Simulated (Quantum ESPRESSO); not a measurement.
# Carriers in BaO2

Wanted: the gap, valleys, effective masses and constant-relaxation-time transport of BaO2.

Calculated with Quantum ESPRESSO 7.5; DFT LDA, scalar-relativistic, plane waves, GBRV ultrasoft pseudopotentials.

## Step 1: Starting point

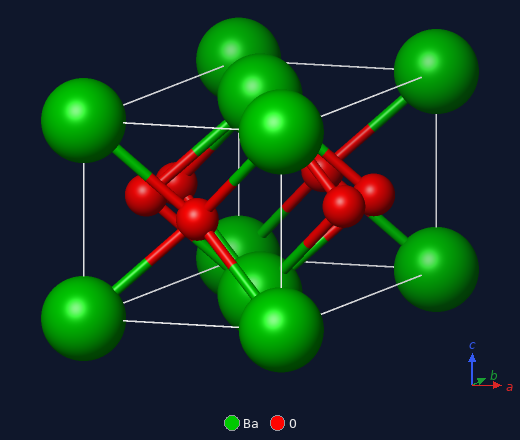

The starting structure, seen slightly off an axis (barium green, oxygen red). This picture shows the conventional cell, with its axes. Some periodic images of atoms are drawn too.

## Step 2: A first look on a coarse mesh

A cheap first run: it tells metal from semiconductor and sets the mesh and the occupations of what follows.

probe.in reads:

```
 &control
    calculation='scf',
    prefix='x',
    outdir='./tmp',
    pseudo_dir='./pseudo',
    tprnfor=.true.,
    tstress=.true.,
    verbosity='high',
 /
 &system
    ibrav=0,
    nat=3,
    ntyp=2,
    ecutwfc=45.0,
    ecutrho=270.0,
    occupations='smearing',
    smearing='gaussian',
    degauss=0.01,
 /
 &electrons
    conv_thr=1.0d-07,
    mixing_beta=0.7,
    electron_maxstep=100,
 /
ATOMIC_SPECIES
 Ba    137.3270  Ba.upf
 O      15.9990  O.upf
CELL_PARAMETERS angstrom
     1.937700000   -3.960469000    0.000000000
     1.937700000    3.960469000    0.000000000
     0.000000000    0.000000000    3.663740000
ATOMIC_POSITIONS crystal
 Ba     0.000000000   0.000000000   0.000000000
 O      0.403853000   0.596147000   0.500000000
 O      0.596147000   0.403853000   0.500000000
K_POINTS automatic
 6 6 6 0 0 0
```

Started as:

```sh
$ OMP_NUM_THREADS=1 mpirun -n 4 pw.x -nk 4 -in probe.in > probe.out
```

Output:

```text
Program PWSCF v.7.5

     This program is part of the open-source Quantum ESPRESSO suite
     for quantum simulation of materials; please cite
         "P. Giannozzi et al., J. Phys.:Condens. Matter 21 395502 (2009);
         "P. Giannozzi et al., J. Phys.:Condens. Matter 29 465901 (2017);
         "P. Giannozzi et al., J. Chem. Phys. 152 154105 (2020);
     in publications or presentations arising from this work. More details at

     Message from routine setup:
     using ibrav=0 with symmetry is DISCOURAGED, use correct ibrav instead

     G-vector sticks info
     --------------------
     sticks:   dense  smooth     PW     G-vecs:    dense   smooth      PW
     Sum        1173     785    259                28433    15513    2903

     Using Slab Decomposition

     bravais-lattice index     =            0
     lattice parameter (alat)  =       8.3320  a.u.
     unit-cell volume          =     379.4761 (a.u.)^3
     number of atoms/cell      =            3
     number of atomic types    =            2
     number of electrons       =        22.00
     number of Kohn-Sham states=           15
     kinetic-energy cutoff     =      45.0000  Ry
     charge density cutoff     =     270.0000  Ry
     scf convergence threshold =      1.0E-07
     mixing beta               =       0.7000
     number of iterations used =            8  plain     mixing
     Exchange-correlation= SLA  PZ   NOGX NOGC
                           (   1   1   0   0   0   0   0)

     celldm(1)=   8.331956  celldm(2)=   0.000000  celldm(3)=   0.000000
     celldm(4)=   0.000000  celldm(5)=   0.000000  celldm(6)=   0.000000

     crystal axes: (cart. coord. in units of alat)
               a(1) = (   0.439479  -0.898253   0.000000 )
               a(2) = (   0.439479   0.898253   0.000000 )
               a(3) = (   0.000000   0.000000   0.830953 )

     reciprocal axes: (cart. coord. in units 2 pi/alat)
               b(1) = (  1.137710 -0.556636  0.000000 )
               b(2) = (  1.137710  0.556636 -0.000000 )
               b(3) = ( -0.000000  0.000000  1.203437 )

     PseudoPot. # 1 for Ba read from file:
     ./pseudo/Ba.upf
     Pseudo is Ultrasoft + core correction, Zval = 10.0
     Using radial grid of  907 points,  7 beta functions with:
                l(1) =   0
                l(2) =   0
                l(3) =   1
                l(4) =   1
                l(5) =   2
                l(6) =   2
                l(7) =   3
     Q(r) pseudized with  6 coefficients,  rinner =    1.700   1.700   1.700
                                                       1.700   1.700   1.700
                                                       1.700

     PseudoPot. # 2 for O  read from file:
     ./pseudo/O.upf
     Pseudo is Ultrasoft + core correction, Zval =  6.0
     Using radial grid of  737 points,  5 beta functions with:
                l(1) =   0
                l(2) =   0
                l(3) =   1
                l(4) =   1
                l(5) =   2
     Q(r) pseudized with  8 coefficients,  rinner =    0.900   0.900   0.900
                                                       0.900   0.900

     atomic species   valence    mass     pseudopotential
     Ba               10.00   137.32700     Ba( 1.00)
     O                 6.00    15.99900     O ( 1.00)

      8 Sym. Ops., with inversion, found

                                    s                        frac. trans.

      isym =  1     identity

 cryst.   s( 1) = (     1          0          0      )
                  (     0          1          0      )
                  (     0          0          1      )

 cart.    s( 1) = (  1.0000000  0.0000000  0.0000000 )
                  ( -0.0000000  1.0000000  0.0000000 )
                  (  0.0000000  0.0000000  1.0000000 )

      isym =  2     180 deg rotation - cart. axis [0,0,1]

 cryst.   s( 2) = (    -1          0          0      )
                  (     0         -1          0      )
                  (     0          0          1      )

 cart.    s( 2) = ( -1.0000000 -0.0000000  0.0000000 )
                  (  0.0000000 -1.0000000  0.0000000 )
                  (  0.0000000  0.0000000  1.0000000 )

      isym =  3     180 deg rotation - cart. axis [0,1,0]

 cryst.   s( 3) = (     0         -1          0      )
                  (    -1          0          0      )
                  (     0          0         -1      )

 cart.    s( 3) = ( -1.0000000  0.0000000  0.0000000 )
                  (  0.0000000  1.0000000  0.0000000 )
                  (  0.0000000  0.0000000 -1.0000000 )

      isym =  4     180 deg rotation - cart. axis [1,0,0]

 cryst.   s( 4) = (     0          1          0      )
                  (     1          0          0      )
                  (     0          0         -1      )

 cart.    s( 4) = (  1.0000000 -0.0000000  0.0000000 )
                  ( -0.0000000 -1.0000000  0.0000000 )
                  (  0.0000000  0.0000000 -1.0000000 )

      isym =  5     inversion

 cryst.   s( 5) = (    -1          0          0      )
[...]
cart.    s( 5) = ( -1.0000000 -0.0000000  0.0000000 )
[...]
isym =  6     inv. 180 deg rotation - cart. axis [0,0,1]

 cryst.   s( 6) = (     1          0          0      )
[...]
cart.    s( 6) = (  1.0000000  0.0000000  0.0000000 )
[...]
isym =  7     inv. 180 deg rotation - cart. axis [0,1,0]

 cryst.   s( 7) = (     0          1          0      )
                  (     1          0          0      )
                  (     0          0          1      )

 cart.    s( 7) = (  1.0000000 -0.0000000  0.0000000 )
                  ( -0.0000000 -1.0000000  0.0000000 )
                  (  0.0000000  0.0000000  1.0000000 )

      isym =  8     inv. 180 deg rotation - cart. axis [1,0,0]

 cryst.   s( 8) = (     0         -1          0      )
                  (    -1          0          0      )
                  (     0          0          1      )

 cart.    s( 8) = ( -1.0000000  0.0000000  0.0000000 )
                  (  0.0000000  1.0000000  0.0000000 )
                  (  0.0000000  0.0000000  1.0000000 )

   Cartesian axes

     site n.     atom                  positions (alat units)
         1        Ba     tau(   1) = (   0.0000000   0.0000000   0.0000000  )
         2        O      tau(   2) = (   0.4394793   0.1727286   0.4154766  )
         3        O      tau(   3) = (   0.4394793  -0.1727286   0.4154766  )

   Crystallographic axes

     site n.     atom                  positions (cryst. coord.)
[...]
k = 0.7585-0.0000 0.2006 (  1939 PWs)   bands (ev):

[...]
k = 0.7585-0.0000 0.4011 (  1937 PWs)   bands (ev):

[...]
k = 0.7585-0.0000-0.6017 (  1944 PWs)   bands (ev):

[...]
k =-0.1896-0.4639 0.0000 (  1932 PWs)   bands (ev):

[...]
k =-0.1896-0.4639 0.2006 (  1935 PWs)   bands (ev):

[...]
k =-0.1896-0.4639 0.4011 (  1936 PWs)   bands (ev):

[...]
k =-0.1896-0.4639-0.6017 (  1936 PWs)   bands (ev):

[...]
k =-0.0000-0.3711 0.0000 (  1938 PWs)   bands (ev):

[...]
occupation numbers
[...]
k =-0.0000-0.3711 0.2006 (  1934 PWs)   bands (ev):

[...]
occupation numbers
[...]
k =-0.0000-0.3711 0.4011 (  1929 PWs)   bands (ev):

[...]
occupation numbers
[...]
k =-0.0000-0.3711-0.6017 (  1954 PWs)   bands (ev):

[...]
occupation numbers
[...]
k =-1.1377 0.0000 0.0000 (  1952 PWs)   bands (ev):

   -19.4149 -12.9062  -7.6131  -4.3900  -4.1703  -4.0585   2.4280   3.7149
     3.7993   6.3084   6.7266   9.3991   9.8321  12.0258  14.3068

     occupation numbers
     1.0000   1.0000   1.0000   1.0000   1.0000   1.0000   1.0000   1.0000
     1.0000   1.0000   1.0000   0.0000   0.0000   0.0000   0.0000

          k =-1.1377 0.0000 0.2006 (  1928 PWs)   bands (ev):

   -19.3617 -12.9849  -7.5222  -4.2943  -4.2869  -4.1973   2.4421   3.3689
     3.4115   6.3023   6.7717   9.7942  10.1610  12.8046  13.6205

     occupation numbers
     1.0000   1.0000   1.0000   1.0000   1.0000   1.0000   1.0000   1.0000
     1.0000   1.0000   1.0000   0.0000   0.0000   0.0000   0.0000

          k =-1.1377 0.0000 0.4011 (  1944 PWs)   bands (ev):

   -19.2507 -13.1509  -7.3167  -4.5456  -4.4352  -4.0859   2.4680   2.7097
     2.7475   6.3313   6.8650   9.6230  11.8855  12.7601  14.3376

     occupation numbers
     1.0000   1.0000   1.0000   1.0000   1.0000   1.0000   1.0000   1.0000
     1.0000   1.0000   1.0000   0.0000   0.0000   0.0000   0.0000

          k =-1.1377 0.0000-0.6017 (  1932 PWs)   bands (ev):

   -19.1927 -13.2383  -7.1978  -4.6920  -4.5368  -3.9715   2.3897   2.4493
     2.4846   6.3700   6.9133   9.4780  12.5196  12.9509  14.7781

     occupation numbers
     1.0000   1.0000   1.0000   1.0000   1.0000   1.0000   1.0000   1.0000
     1.0000   1.0000   1.0000   0.0000   0.0000   0.0000   0.0000

     the Fermi energy is     8.0541 ev

!    total energy              =    -135.01757317 Ry
     estimated scf accuracy    <       0.00000003 Ry
     smearing contrib. (-TS)   =      -0.00000000 Ry
     internal energy E=F+TS    =    -135.01757317 Ry

     The total energy is F=E-TS. E is the sum of the following terms:
     one-electron contribution =     -33.79209540 Ry
     hartree contribution      =      29.02078952 Ry
     xc contribution           =     -41.99117932 Ry
     ewald contribution        =     -88.25508797 Ry

     convergence has been achieved in   8 iterations

     negative rho (up, down):  8.879E-02 0.000E+00

     Forces acting on atoms (cartesian axes, Ry/au):

     atom    1 type  1   force =     0.00000000    0.00000000    0.00000000
     atom    2 type  2   force =     0.00000000   -0.02763891    0.00000000
     atom    3 type  2   force =    -0.00000000    0.02763891    0.00000000
     The non-local contrib.  to forces
     atom    1 type  1   force =     0.00000000    0.00000000    0.00000000
     atom    2 type  2   force =     0.00000000   -1.28839957    0.00000000
     atom    3 type  2   force =    -0.00000000    1.28839957    0.00000000
     The ionic contribution  to forces
     atom    1 type  1   force =    -0.00000000   -0.00000000    0.00000000
     atom    2 type  2   force =     0.00000000    8.11048303    0.00000000
     atom    3 type  2   force =     0.00000000   -8.11048303    0.00000000
     The local contribution  to forces
     atom    1 type  1   force =     0.00000000   -0.00000000    0.00000000
     atom    2 type  2   force =     0.00000000   -6.85929426   -0.00000000
     atom    3 type  2   force =     0.00000000    6.85929426   -0.00000000
     The core correction contribution to forces
     atom    1 type  1   force =     0.00000000   -0.00000000   -0.00000000
     atom    2 type  2   force =     0.00000000    0.00947447   -0.00000000
     atom    3 type  2   force =     0.00000000   -0.00947447   -0.00000000
     The Hubbard contrib.    to forces
     atom    1 type  1   force =     0.00000000    0.00000000    0.00000000
     atom    2 type  2   force =     0.00000000    0.00000000    0.00000000
     atom    3 type  2   force =     0.00000000    0.00000000    0.00000000
     The SCF correction term to forces
     atom    1 type  1   force =     0.00000000    0.00000000   -0.00000000
     atom    2 type  2   force =    -0.00000000    0.00009742    0.00000000
     atom    3 type  2   force =    -0.00000000   -0.00009742    0.00000000

     Total force =     0.039087     Total SCF correction =     0.000138

     Computing stress (Cartesian axis) and pressure

     negative rho (up, down):  8.879E-02 0.000E+00
          total   stress  (Ry/bohr**3)                   (kbar)     P=      -68.45
  -0.00049428   0.00000000   0.00000000          -72.71        0.00        0.00
   0.00000000  -0.00043071   0.00000000            0.00      -63.36        0.00
   0.00000000   0.00000000  -0.00047087            0.00        0.00      -69.27

     kinetic stress (kbar)  11459.68      0.00      0.00
                               -0.00  10138.75      0.00
                                0.00      0.00  11405.58

     local   stress (kbar)  -4192.54     -0.00      0.00
                               -0.00   2777.85     -0.00
                                0.00     -0.00  -2726.71

     nonloc. stress (kbar)   1293.20     -0.00      0.00
                               -0.00   1213.93      0.00
                                0.00      0.00   1293.95

     hartree stress (kbar)   4650.69      0.00      0.00
                                0.00   2602.47      0.00
                                0.00      0.00   3996.84

     exc-cor stress (kbar)   5072.31      0.00      0.00
                                0.00   5072.31      0.00
                                0.00      0.00   5072.31

     corecor stress (kbar)  -8376.12      0.00      0.00
                                0.00  -8371.02     -0.00
                                0.00     -0.00  -8376.45

     ewald   stress (kbar)  -9979.92      0.00     -0.00
                                0.00 -13497.64     -0.00
                               -0.00     -0.00 -10734.80

     hubbard stress (kbar)      0.00      0.00      0.00
                                0.00      0.00      0.00
[...]
DFT-D   stress (kbar)      0.00      0.00      0.00
[...]
XDM     stress (kbar)      0.00      0.00      0.00
[...]
dft-nl  stress (kbar)      0.00      0.00      0.00
                                0.00      0.00      0.00
                                0.00      0.00      0.00

     TS-vdW  stress (kbar)      0.00      0.00      0.00
                                0.00      0.00      0.00
                                0.00      0.00      0.00

     MDB     stress (kbar)      0.00      0.00      0.00
                                0.00      0.00      0.00
                                0.00      0.00      0.00

     3D-RISM stress (kbar)      0.00      0.00      0.00
                                0.00      0.00      0.00
                                0.00      0.00      0.00

     Writing all to output data dir ./tmp/x.save/ :
     XML data file, charge density, pseudopotentials, collected wavefunctions

   JOB DONE.
```

Elapsed: 6.6 s, on 4 MPI ranks of Arm Neoverse V2, shared host; peak memory 0.11 GiB.

A gap read on the k-mesh alone can miss the band edges.

This step gave:

```
free energy                  : -1837.0077 eV
energy per atom              : -612.3359 eV
volume per atom              : 18.74 Å³
pressure                     : -6.845 GPa
gap on the ground-state mesh : 2.276 eV
```

Force by atom:

```tsv
atom	x (eV/Å)	y (eV/Å)	z (eV/Å)	size
Ba1	0.000	0.000	0.000	0.000
O2	0.000	-0.711	0.000	0.711
O3	0.000	0.711	0.000	0.711
```

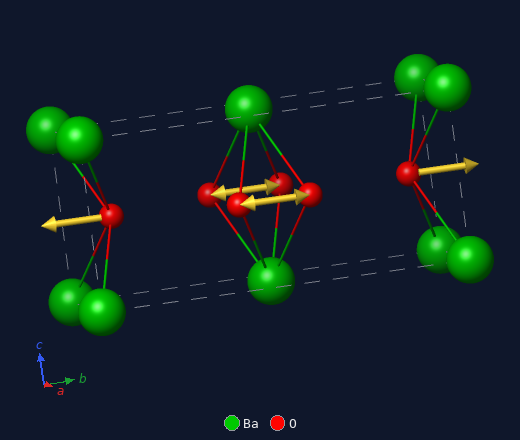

Force as arrows, the longest 0.711 eV/Å. Some periodic images of atoms are drawn too.

The cell starts stretched (-6.8 GPa), and the mesh shows a gap of 2.28 eV.

[end of part 1 of 5]

[Launcher and loader lines and one remark on files are left out of these logs.]

[Logs are printed without paths, hosts, clocks, repeated set-up lines and the standing remarks that a program may print on its own settings, such as how far it seeks lower states.]

[Hosts, paths, dates, database ids (printed as entryN), source tags and the programs' standing remarks are cut or masked in the printed files.]
